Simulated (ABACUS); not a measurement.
# Run report: NaCl, band-structure run (part 1 of 2)

System: NaCl (Fm-3m, 2 atoms in the cell).
Method: Kohn-Sham DFT of a periodic cell, TASK, SG15 ONCV 1.2 PBE, no spin polarisation (ABACUS 3.10.1).

The structure derives from a Materials Project entry.

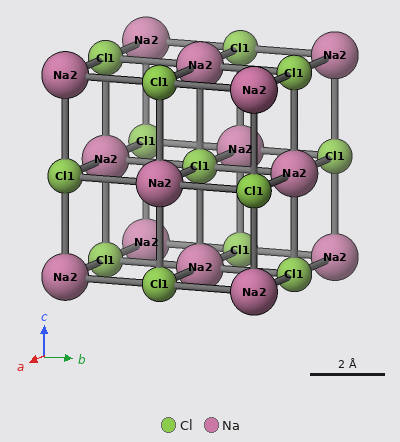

Figure 1. The structure as given in the input (ball-and-stick view of the cell 4 times as large as that of the calculation, set on its symmetry axes, seen slightly off an axis; atoms are numbered from 1 in the order of the input). Near neighbours in the crystal (not all of them lie inside the picture): Cl has 6 Na at 2.79 Å; Na has 6 Cl at 2.79 Å.

**Input file**
```
INPUT_PARAMETERS
suffix              NaCl
calculation         scf
basis_type          pw
pseudo_dir          ./
symmetry            1
dft_functional      MGGA_X_TASK+LDA_C_PW
ecutwfc             103
pseudo_rcut         7
nspin               1
nbands              18
ks_solver           dav
smearing_method     fd
smearing_sigma      0.00367493
scf_thr             1e-08
scf_nmax            100
mixing_type         broyden
mixing_beta         0.7
cal_force           1
cal_stress          1
mixing_tau          1
out_chg             1
out_pot             2
out_elf             1
```

**File STRU**
```
ATOMIC_SPECIES
Cl 35.4500 Cl_ONCV_PBE-1.2.upf
Na 22.9898 Na_ONCV_PBE-1.2.upf

LATTICE_CONSTANT
1.8897261246

LATTICE_VECTORS
0.0000000000 2.7940632177 2.7940632177
2.7940632177 0.0000000000 2.7940632177
2.7940632177 2.7940632177 0.0000000000

ATOMIC_POSITIONS
Direct

Cl
0.0
1
0.5000000000 0.5000000000 0.5000000000 1 1 1

Na
0.0
1
0.0000000000 0.0000000000 0.0000000000 1 1 1
```

**File KPT**
```
K_POINTS
0
Gamma
5 5 5 0 0 0
```

Run on 4 threads of Intel Xeon @ 2.50GHz (Skylake/Cascade Lake), 12 GiB of memory available, shared host.

Run as:
```bash
OMP_NUM_THREADS=1 mpirun -np 4 abacus > log
```

**What the program printed**
```
ABACUS v3.10.1

               Atomic-orbital Based Ab-initio Computation at UStc

 ------------------------------------------------------------------------------------

 READING GENERAL INFORMATION
                           global_out_dir = OUT.NaCl/
                           global_in_card = INPUT
                               pseudo_dir = ./
                              orbital_dir =
                                    DSIZE = 4
                                    GSIZE = 1

 READING UNITCELL INFORMATION
                                    ntype = 2
                  lattice constant (Bohr) = 1.88973
              lattice constant (Angstrom) = 1

 READING ATOM TYPE 1
                               atom label = Cl
                      L=0, number of zeta = 1
                      L=1, number of zeta = 1
                      L=2, number of zeta = 1
             number of atom for this type = 1

 READING ATOM TYPE 2
                               atom label = Na
                      L=0, number of zeta = 1
                      L=1, number of zeta = 1
                      L=2, number of zeta = 1
             number of atom for this type = 1

                        TOTAL ATOM NUMBER = 2
DIRECT COORDINATES
    atom                   x                   y                   z     mag                  vx                  vy                  vz
taud_Cl1            0.5000000000        0.5000000000        0.5000000000  0.0000        0.0000000000        0.0000000000        0.0000000000
taud_Na1            0.0000000000        0.0000000000        0.0000000000  0.0000        0.0000000000        0.0000000000        0.0000000000

                          Volume (Bohr^3) = 294.398
                             Volume (A^3) = 43.6253

 Lattice vectors: (Cartesian coordinate: in unit of a_0)
                   +0            +2.79406            +2.79406
             +2.79406                  +0            +2.79406
             +2.79406            +2.79406                  +0
 Reciprocal vectors: (Cartesian coordinate: in unit of 2 pi/a_0)
            -0.178951           +0.178951           +0.178951
            +0.178951           -0.178951           +0.178951
            +0.178951           +0.178951           -0.178951
 The esolver type has been set to : ksdft_pw

                PAO radial cut off (Bohr) = 7

 Read in pseudopotential file is Cl_ONCV_PBE-1.2.upf
                     pseudopotential type = NC
          exchange-correlation functional = PBE
                 nonlocal core correction = 0
                        valence electrons = 7
                                     lmax = 1
                           number of zeta = 0
                     number of projectors = 4
                           L of projector = 0
                           L of projector = 0
                           L of projector = 1
                           L of projector = 1
 XC functional updated to : MGGA_X_TASK+LDA_C_PW
          exchange-correlation functional = MGGA_X_TASK+LDA_C_PW
                PAO radial cut off (Bohr) = 7

 Read in pseudopotential file is Na_ONCV_PBE-1.2.upf
                     pseudopotential type = NC
          exchange-correlation functional = PBE
                 nonlocal core correction = 0
                        valence electrons = 9
                                     lmax = 1
                           number of zeta = 0
                     number of projectors = 4
                           L of projector = 0
                           L of projector = 0
                           L of projector = 1
                           L of projector = 1
 XC functional updated to : MGGA_X_TASK+LDA_C_PW
          exchange-correlation functional = MGGA_X_TASK+LDA_C_PW
     initial pseudo atomic orbital number = 0

 SETUP THE ELECTRONS NUMBER
            electron number of element Cl = 7
      total electron number of element Cl = 7
            electron number of element Na = 9
      total electron number of element Na = 9
            AUTOSET number of electrons:  = 16
                           occupied bands = 8
                                   NBANDS = 18
                                   NLOCAL = 18

%%%%%%%%%%%%%%%%%%%%%%%%%%%%%%%%%%%%%%%%%%%%%%%%%%%%%%%%%%%%%%%%%%%%%%%%%%%%%%%%%%%%%%%%%%%%%%%%%%%%%%%%%%
 Warning: the number of valence electrons in pseudopotential > 1 for Na: [Ne] 3s1
 Pseudopotentials with additional electrons can yield (more) accurate outcomes, but may be less efficient.
 If you're confident that your chosen pseudopotential is appropriate, you can safely ignore this warning.
%%%%%%%%%%%%%%%%%%%%%%%%%%%%%%%%%%%%%%%%%%%%%%%%%%%%%%%%%%%%%%%%%%%%%%%%%%%%%%%%%%%%%%%%%%%%%%%%%%%%%%%%%%

 SETUP THE PLANE WAVE BASIS
 energy cutoff for charge/potential (unit:Ry) = 412
            fft grid for charge/potential = [ 50, 50, 50 ]
                        fft grid division = [ 1, 1, 1 ]
        big fft grid for charge/potential = [ 50, 50, 50 ]
                                     nbxx = 32500
                                     nrxx = 32500

 SETUP PLANE WAVES FOR CHARGE/POTENTIAL
                    number of plane waves = 41559
                         number of sticks = 1585

 PARALLEL PW FOR CHARGE/POTENTIAL
     PROC   COLUMNS(POT)             PW
        1            397          10390
        2            396          10390
        3            396          10389
        4            396          10390
 --------------- sum -------------------
        4           1585          41559
                            number of |g| = 386
                                  max |g| = 37.2432
                                  min |g| = 0.0960702

----------- Double Check Mixing Parameters Begin ------------
mixing_type: broyden
mixing_beta: 0.7
mixing_gg0: 1
mixing_gg0_min: 0.1
mixing_ndim: 8
----------- Double Check Mixing Parameters End ------------

 LATTICE VECTORS: (CARTESIAN COORDINATE: IN UNIT OF A0)
                   +0            +2.79406            +2.79406
             +2.79406                  +0            +2.79406
             +2.79406            +2.79406                  +0
                       right hand lattice = 1
                                   NORM_A = 3.9514
                                   NORM_B = 3.9514
                                   NORM_C = 3.9514
                           ALPHA (DEGREE) = 60
                           BETA  (DEGREE) = 60
                           GAMMA (DEGREE) = 60

 The lattice vectors have been changed (STRU_SIMPLE.cif)

(for optimal symmetric configuration:)
                             BRAVAIS TYPE = 3
                     BRAVAIS LATTICE NAME = 03. Cubic F (face-centered)
                                    ibrav = 3
                                    IBRAV = 3
                                  BRAVAIS = FACE CENTERED CUBIC
                       LATTICE CONSTANT A = 5.58813
Original cell was already a primitive cell.
                        ROTATION MATRICES = 48
              PURE POINT GROUP OPERATIONS = 48
                   SPACE GROUP OPERATIONS = 48
                              POINT GROUP = O_h
               POINT GROUP IN SPACE GROUP = O_h

 SETUP K-POINTS
                                    nspin = 1
                   Input type of k points = Monkhorst-Pack(Gamma)
                                   nkstot = 125
                       right hand lattice = 1
(for reciprocal lattice: )
                             BRAVAIS TYPE = 2
                     BRAVAIS LATTICE NAME = 02. Cubic I (body-centered)
                                    ibrav = 2
                       right hand lattice = 1
(for k-lattice: )
                             BRAVAIS TYPE = 2
                     BRAVAIS LATTICE NAME = 02. Cubic I (body-centered)
                                    ibrav = 2
                       right hand lattice = 1
                        ROTATION MATRICES = 48
                               nkstot_ibz = 10
K-POINTS REDUCTION ACCORDING TO SYMMETRY
     IBZ    DIRECT_X    DIRECT_Y    DIRECT_Z  WEIGHT  ibz2bz
       1  0.00000000  0.00000000  0.00000000  0.0080       0
       2  0.20000000  0.20000000  0.20000000  0.0640       1
       3  0.40000000  0.40000000  0.40000000  0.0640       2
       4  0.20000000  0.20000000  0.00000000  0.0480       6
       5  0.40000000  0.40000000  0.20000000  0.1920       7
       6 -0.40000000  0.40000000  0.40000000  0.1920       8
       7  0.40000000  0.20000000  0.20000000  0.0960       9
       8  0.40000000  0.40000000  0.00000000  0.0480      12
       9 -0.20000000  0.40000000  0.40000000  0.0960      13
      10 -0.40000000  0.40000000  0.20000000  0.1920      38

                               nkstot now = 10
[... K-POINTS DIRECT COORDINATES: 10 rows ...]

           k-point number in this process = 10
       minimum distributed K point number = 10
[... stars of the k points ...]

[... K-POINTS CARTESIAN COORDINATES: 10 rows ...]

[... K-POINTS DIRECT COORDINATES: 10 rows ...]

 SETUP PLANE WAVES FOR WAVE FUNCTIONS
     energy cutoff for wavefunc (unit:Ry) = 103
              fft grid for wave functions = [ 50, 50, 50 ]
                    number of plane waves = 6423
                         number of sticks = 451

 PARALLEL PW FOR WAVE FUNCTIONS
     PROC   COLUMNS(POT)             PW
        1            113           1607
        2            113           1606
        3            113           1606
        4            112           1604
 --------------- sum -------------------
        4            451           6423

 SETUP NONLOCAL PSEUDOPOTENTIALS IN PLANE WAVE BASIS
 Cl non-local projectors:
 projector 1 L=0
 projector 2 L=0
 projector 3 L=1
 projector 4 L=1
 Na non-local projectors:
 projector 1 L=0
 projector 2 L=0
 projector 3 L=1
 projector 4 L=1
      TOTAL NUMBER OF NONLOCAL PROJECTORS = 16

 Init Non-Local PseudoPotential table :
 Init Non-Local-Pseudopotential done.

                                     npwx = 1335

 -------------------------------------------
 SELF-CONSISTENT
 -------------------------------------------
                                 init_chg = atomic

 PW ALGORITHM --------------- ION=   1  ELEC=   1--------------------------------
 Notice: Threshold on eigenvalues was too large.
 hsover_error=0.16 > DRHO=0.0718944
 Origin diag ethr = 0.01
 New diag ethr = 0.00044934

 Density error is 0.0713943439094
                          Error Threshold = 0.000449339908851
----------------------------------------------------------
     Energy           Rydberg                 eV
----------------------------------------------------------
 E_KohnSham     -114.3944989718      -1556.4170058716
 E_Harris       -116.9083670612      -1590.6199359072
 E_Fermi        0.3239740373         4.4078929116
----------------------------------------------------------

 PW ALGORITHM --------------- ION=   1  ELEC=   2--------------------------------

 Density error is 0.00770976681074
                          Error Threshold = 0.000446214649433
----------------------------------------------------------
     Energy           Rydberg                 eV
----------------------------------------------------------
 E_KohnSham     -114.3413793823      -1555.6942767795
 E_Harris       -114.8907390605      -1563.1686986541
 E_Fermi        0.4516730607         6.1453272580
----------------------------------------------------------

 PW ALGORITHM --------------- ION=   1  ELEC=   3--------------------------------

 Density error is 0.010482562649
                          Error Threshold = 4.81860425671e-05
----------------------------------------------------------
     Energy           Rydberg                 eV
----------------------------------------------------------
 E_KohnSham     -114.3998134329      -1556.4893128239
 E_Harris       -115.2762878172      -1568.4143586012
 E_Fermi        0.4762292684         6.4794316044
----------------------------------------------------------
```
